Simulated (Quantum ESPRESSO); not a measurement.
# Bands of Al₂Cu along high-symmetry lines

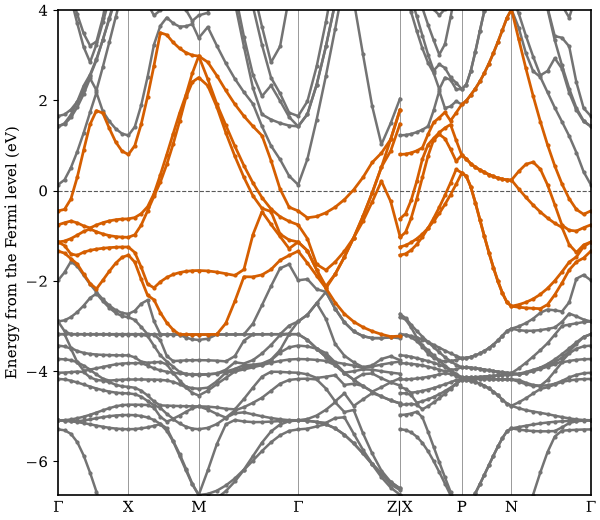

Khatyrkite (Al₂Cu) in the tetragonal space group I4/mcm, with a = 6.067 Å and c = 4.877 Å. These bands were taken from an LDA calculation by Quantum ESPRESSO (a plane-wave cutoff of 544 eV and 10 × 10 × 10 k-points). Dots are the computed points. Zero is the Fermi level.

There is no gap: five bands pass through the Fermi level on the path. The lowest of them runs from −3.24 eV between Z and Γ (about 9 % of the way from Z) to 0.39 eV at P. Another, higher up, runs from −2.56 eV at N to 0.47 eV between P and X (about 9 % of the way from P).

Measured cost of this study's runs, whether or not they are used above (Quantum ESPRESSO's pw.x, LDA, Al2Cu, 6 atoms, cutoff 544.2 eV), all on 4 MPI ranks of Intel Xeon Platinum 8488C (Sapphire Rapids), shared host:

| run | k-mesh | wall time |
| --- | --- | --- |
| SCF | 10×10×10 | 89 s |
| bands at fixed density | – | 45 s |

Each time is that of one step. Some steps read the files of earlier runs, which need not all be listed here.

[This study's Quantum ESPRESSO runs used version 7.5.]
